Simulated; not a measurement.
# Resistivity of LaPb₃ from phonon scattering

LaPb₃ in the cubic space group Pm3̄m, with a = 4.881 Å. Computed with PBEsol: phonons by linear response on 2 × 2 × 2 wavevectors and couplings interpolated to an 8 × 8 × 8 mesh, at the computed lattice constants.

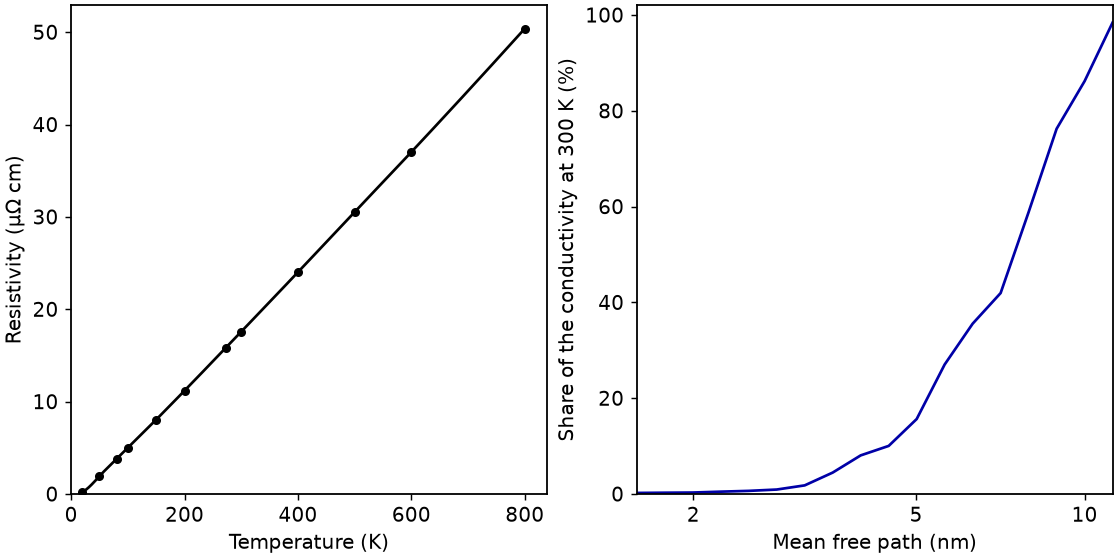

At 300 K scattering by phonons gives 17.6 μΩ cm. Above room temperature the resistivity rises as T to the power 1.07, almost in proportion to T. Between 20 and 50 K the resistivity rises as T to the power 2.4: fewer phonons are excited, and those that are scatter electrons through small angles. At 300 K electrons with mean free paths under 7.5 nm carry half of the current; wires thinner than that conduct clearly worse than the bulk. Between the two finest meshes of electron states the value at 300 K still changes by 5 %. Impurities, defects and surfaces, which add to the resistivity of a real sample, are left out.

Spin–orbit coupling is left out; with Pb in the crystal it can change these values noticeably.

Run time: 4.1 min on 8 threads of Arm Neoverse V1, shared host (DFPT phonons and electron-phonon coupling, PBEsol, LaPb3, 4 atoms, k-mesh 6×6×6, cutoff 420 eV, q-mesh 2×2×2, dense mesh 8×8×8).
